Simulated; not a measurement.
# Cost against accuracy in the optics of NaNi2N2 (model structure), part 2 of 2

Settings are changed, step by step, from a base run on NaNi2N2 (model structure). The structure is a model built here, which may or may not match a known phase. It was built so: All Li replaced by Na and P replaced by N in the I4/mmm structure of LiNi2P2.

DFT, PBE+U, plane-wave PAW, default files, scalar-relativistic, independent-particle optical response without local fields.

So far. Step 4 (Line shape, Methfessel-Paxton): The conductivity's main peak above 1 eV goes from 12.4 to 12.3 eV and the Drude plasma energy along the first axis stays at 3.19 eV, at about the same cost. Step 5 (Sum at the mesh points, 10×10×10): The Drude plasma energy along the first axis goes from 3.19 to 3.04 eV, in 43 % of the base run's time.

In doubt: warnings of the run leave room for a lower electronic state, so energies may not be the lowest and differences between runs may mislead.

### Step 6. Norm-conserving files

Another family of potentials for the same physics.

This step: DFT, PBE+U, plane waves, norm-conserving files, scalar-relativistic, independent-particle optical response without local fields.

The input, input.yaml:

```yaml
crystal:
  lattice:
    - [-1.8711650195, 1.5483539973, 6.0385605847]
    - [1.8711650195, -1.5483539973, 6.0385605847]
    - [1.8711650195, 1.5483539973, -6.0385605847]
  atoms:
    - { symbol: Ni, position: [-0.0877085285, 0.7127370907, 0.1995543808], spin: 1.0 }
    - { symbol: Ni, position: [0.4868172901, 0.2872629093, 0.1995543808], spin: 1.0 }
    - { symbol: Na, position: [0.2003281448, 0.0, 0.2003281448] }
    - { symbol: "N", position: [0.7496659871, 0.5493844402, 0.2002815469] }
    - { symbol: "N", position: [0.6508971066, 0.4506155598, 0.2002815469] }
magnetization:
  spin_polarized: true
kpoints:
  mp_grid: { grid: [9, 9, 9] }
scf:
  occupations: { method: fermi_dirac, width: 0.05 }
hamiltonian:
  xc: pbe
  pseudopotentials: { kind: nc }
  hubbard: [{ species: Ni, l: d, u_eff: 6.2 }]
output:
  optics:
    e_range: [0, 30]
    de: 0.05
    sigma: 0.2
    drude_damping: 0.03
    nscf_kmesh: { grid: [10, 10, 10] }
    bands: { spectra_wanted_up_to: 22 }
```

Started as:

```console
$ dft run input.yaml --threads 4 --pin off --max-ram 8192MiB --backend cpu --events-out ev --progress --plain --runs-dir out
```

Numbers of over 12 decimals in the logs are rounded to 6 here.

The program printed:

```text
basis.fft_grid_basis auto: the FFT boxes are laid along the combinations [[1, 0, 1], [0, 1, 1], [0, 0, 1]] of the cell's own vectors, 3.097, 3.742 and 6.509 Å long. The dense box has 40×48×80 points. Along the cell's own vectors, as sized, it would have 80×80×80, 3.33 times as many. Of the 4 symmetry operations that the crystal satisfies within crystal.symmetry.tolerance (time reversal apart; of a slab, those that ke [...]
Engine: dft, x86_64-unknown-linux-gnu
Pseudopotentials: kind: nc
Pseudopotential: Ni, nc, valence charge 18, recommended cutoff 1400 eV (normal), Ni.nc.paw
Pseudopotential: Na, nc, valence charge 9, recommended cutoff 1197.300995 eV (normal), Na.nc.paw
Pseudopotential: N, nc, valence charge 5, recommended cutoff 1240 eV (normal), N.nc.paw
Functional definition: PBE
  parameter kappa = 0.804
  parameter beta = 0.066725
  exchange = pbe_x(kappa = kappa, mu = beta*pi^2/3)
  correlation = pbe_c(beta = beta)
Crystal: 5 atoms, lattice volume = 69.980 Å³
Basis set: ecut = 1400 eV, 8367 PW (Γ), FFT grids on a1+a3, a2+a3, a3
Bands: 35, of which v1, the nominal top of the filled ones, is band 28 counted from 1 (27 counted from 0)
Symmetry: 4 space group operations
Space group: Imm2 (ITA 44), of the structure as read, at distance tolerance 4.1e-5 Å
Magnetic group: BNS 44.229 (UNI 327), of the structure as read, at distance tolerance 4.1e-5 Å
k-points: 125 of 729 (time reversal used)
Non-local potential: Ni, projectors of the file, l = 0: 2, l = 1: 2, l = 2: 2
Non-local potential: Na, projectors of the file, l = 0: 2, l = 1: 2
Non-local potential: N, projectors of the file, l = 0: 2, l = 1: 2
Initial density: superposition of atomic densities (chi_scale 0.1, normalization cell, long waves kept (reshape's long-wave potential 0.14 eV rms))
Starting moments: Σ|m| = 2 μB on 2 of 5 sites
Initial wavefunctions: pseudopotential atomic-orbital guess
Functional: x = pbe(κ = 0.804, μ = 0.219515), c = pbe(β = 0.066725)
SCF iter   1: F=—  HF=-11108.374108 eV  |F-HF|=—  |Δ(HF+E_count)|=         —  Δρ=1.97e-1 (↑8.78e-2 ↓1.97e-1)  dr2=5.72e1  dr2_m=2.53e0  M=0.306 μB ∫|m|=0.349 μB  β_m=0.30  ethr=3.10e-3  ⟨swp⟩=6.6  Hψ=38810  notcnv=0
preconditioner: auto → Kerker (q_TF=auto, 2.621 Å⁻¹)  [metal: Δε(μ)=0.007 eV  Ē_g=14.625 eV  σ=0.050 eV  W_gap=0.04  n_scr=20 (ndim 8)  ℏωp=27.0 eV  f_vac=0.000  D(μ)=1.02/eV (n_scr^D=2)]
spin=Collinear: Kerker preconditioning applied to the charge; magnetization (m = ρ↑ − ρ↓) channel mixes plain (no charge-response kernel on spin).
SCF iter   2: F=—  HF=-11100.704404 eV  |F-HF|=—  |Δ(HF+E_count)|=    7.67e0  Δρ=6.76e-2 (↑4.42e-2 ↓6.76e-2)  dr2=1.54e1  dr2_m=6.42e-1  M=0.639 μB ∫|m|=0.754 μB  β_m=0.30  ethr=3.10e-3  ⟨swp⟩=3.0  Hψ=20231  notcnv=0  defer=534
[...]
Mixer restart at iter 23: flushing history
SCF iter  24: F=-11100.094085 eV  HF=-11100.094085 eV  |F-HF|=7.44e-7  |Δ(HF+E_count)|=   1.22e-7  Δρ=1.67e-5 (↑1.40e-5 ↓1.67e-5)  dr2=7.87e-7  dr2_m=3.18e-9  M=2.158 μB ∫|m|=2.201 μB  β_m=1.00  ethr=6.10e-11  ⟨swp⟩=3.0  Hψ=17020  notcnv=0  κ⁻¹=1.0e0(r=1)
SCF iter  25: F=-11100.094085 eV  HF=-11100.094085 eV  |F-HF|=1.40e-8  |Δ(HF+E_count)|=   1.13e-7  Δρ=3.59e-6 (↑3.59e-6 ↓3.04e-6)  dr2=1.97e-8  dr2_m=3.46e-9  M=2.158 μB ∫|m|=2.201 μB  ethr=6.10e-11  ⟨swp⟩=1.3  Hψ=25621  notcnv=0
SCF 1 converged in 25 iterations: F = -11100.094085 eV  dr2 = 1.97e-8
NSCF: frozen V_eff on 171 k-points
WARN: the run was ended behind the SCF: a stop after 0 completed Lanczos steps of the optical spectra's completion. The result of record stands; what else was asked for is given out only as far as it was finished by then, or is formed of that. The run will not end as completed
SCF converged after 25 iterations
an eigenvalue changed by more than its tolerance at an iteration that met the thresholds in force, so the SCF went on 2 times, its first undamped step at iteration 23: the last check found none over its tolerance
Magnetization: 2.1580 μB (28.5790 up, 26.4210 down)
Absolute magnetization: 2.2013 μB (∫|ρ↑−ρ↓|)
Spin contamination: 0.0142 ħ² per cell (⟨S²⟩ above its minimum at these occupations)
Per-site moments (μB) at R_I (Å): [(0.932080, 0.813793), (0.932080, 0.813793), (0.00249706, 1.031574), (0.020009, 0.492048), (0.020009, 0.492048)]
Free energy (F): -11100.094085 eV
Harris-Foulkes:  -11100.094085 eV  (|F-HF|=1.40e-8)
Internal energy: -11100.079685 eV  (E = F + TS)
E sigma→0 (E₀):  -11100.086885 eV
Entropy (-TS):   -0.014400 eV (-2.880 meV/atom)
Fermi energy:    8.545902 eV
--- Per-component energies (eV) ---
  E_band       = -1138.633205
  E_kinetic    = 5746.388164
  E_local      = -11780.765938  (includes V_loc(G=0)·N_el)
  E_nonlocal   = -2400.546846
  E_hartree    = 4505.238795
  E_xc         = -1567.640798
  E_vxc        = -1663.326261  (∫ρ·V_xc dr)
  E_hubbard    = 1.799722  (on-site DFT+U / exact-exchange correction)
  E_vhub       = -50.861801  (the Hubbard potential's part of the band-sum identity)
  E_ewald      = -5604.552786
  E_smearing   = -0.014400  (= −TS)
  E_closure    = 0.000000  (closes the sum)
  Σ components = -11100.094085   (vs F -11100.094085, Δ=0.00e0)
--- Band table (eV; the first three rows and the last of 250) ---
  k-point 0 ↑: bands = [... 24 lower, 4.6656, 5.4081, 6.0583, 6.3972, 8.5624, 9.7349, 11.4866, 11.7085, ... 3 higher]
  k-point 1 ↑: bands = [... 24 lower, 4.7989, 5.4362, 5.8803, 6.4432, 8.4803, 9.4532, 11.9097, 12.1516, ... 3 higher]
  k-point 2 ↑: bands = [... 24 lower, 4.9857, 5.3735, 5.4947, 6.7790, 8.3476, 8.8985, 12.5143, 13.2233, ... 3 higher]
  k-point 124 ↓: bands = [... 24 lower, 6.2324, 6.8958, 9.1783, 9.2782, 9.9929, 12.0101, 12.6106, 13.5031, ... 3 higher]
Occupation matrices written to <dir>
Error: SIGTERM received: cancelled by the caller after 0 completed Lanczos steps of the optical spectra's completion, in an analysis behind the self-consistent cycle: that cycle's result was reported, and what else the deck asks for behind it is given out only as far as it was finished by then, or is formed of that: a new run makes the rest, from the state that this one saved, where it saved one
```

The job ended after 18 min (4 threads of Intel Xeon 6975P-C (Granite Rapids), shared host; peak memory 6.2 GiB).

Reading the cycles: dr2 is the Hartree energy of the density residual (eV), the measure of convergence; HF is the Harris–Foulkes estimate of the energy, which meets the free energy F at convergence.

The run was cut off at the time limit after its SCF cycle had converged; no result of it is taken.

The program's message: “Error: SIGTERM received: cancelled by the caller after 0 completed Lanczos steps of the optical spectra's completion, in an analysis behind the self-consistent cycle: that cycle's result was reported, …”

### Step 7. Runs side by side

Missteps, static runs and runs along another axis are left out of this table.

Times are for 4 threads of Intel Xeon 6975P-C (Granite Rapids), shared host. The runs compared:

| no. | run | Drude plasma energy, first axis (eV) | time | memory (GiB) |
| --- | --- | --- | --- | --- |
| 1 | spectrum | 3.190 | 3.5 min | 5.8 |
| 2 | line width, 0.03 eV | 3.190 | 4.3 min | 5.9 |
| 3 | line shape, Methfessel-Paxton | 3.190 | 4.2 min | 5.8 |
| 4 | sum at the mesh points, 10×10×10 (k not converged) | 3.037 | 89 s | 2.9 |

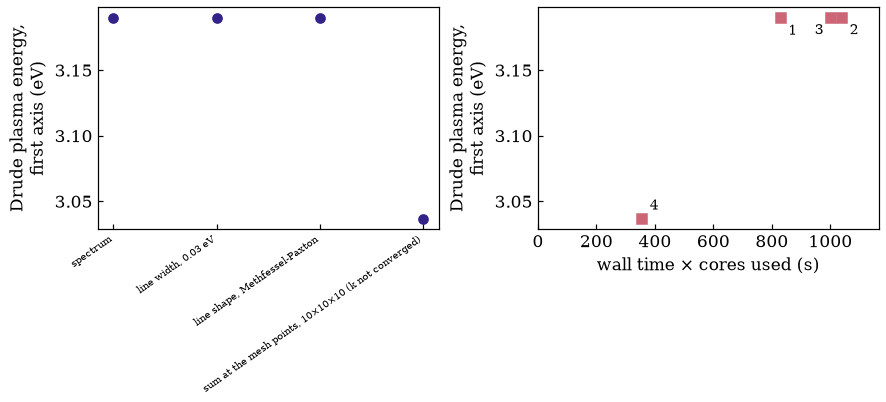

The series as plots; the last panel sets the first result against cost, with the runs numbered as in the table.

### Step 8. Outcome

| Quantity | Value |
| --- | --- |
| main peak of the optical conductivity above 1 eV, first axis | 12.4 eV |
| Drude plasma energy, first axis | 3.19 eV |

**Reading.** The Drude plasma energy along the first axis moves most in “sum at the mesh points, 10×10×10” (-5 %). It changes by under 1 % in “line width, 0.03 eV” and “line shape, Methfessel-Paxton”. Along x the bare Drude plasma energy is 3.2 eV; Re ε first rises through zero at 1.35 eV, far lower, because interband transitions screen the carriers. Im ε is 7.4 there, so the loss peak at that energy is weak. Across the runs of step 7 the Drude plasma energy, first axis runs from 3.04 eV (sum at the mesh points, 10×10×10 (k not converged)) to 3.19 eV (line width, 0.03 eV), while the wall time spans a factor of 2.9. In the base run ε includes the program's bounded estimate of what the bands above those summed add. The carriers' damping of 0.03 eV is typed, not computed; at 0.8 eV the carriers give 4 % of Im ε along the first axis; the rest comes from the sum over bands, which at low energy also holds close bands and the noise of the mesh. The magnetic state comes from one start and need not be the lowest. The Fermi-Dirac width of 0.05 eV acts as an electron temperature of 580 K in the carriers' term. Besides steps told in other documents, this task had 2 steps that ran out of time; those not told in a step above aren't shown.

[Logs are printed without paths, hosts, clocks, repeated set-up lines and the standing remarks that a program may print on its own settings, such as how far it seeks lower states.]

[Hosts, paths, dates, database ids (printed as entryN), source tags and the programs' standing remarks are cut or masked in the printed files.]
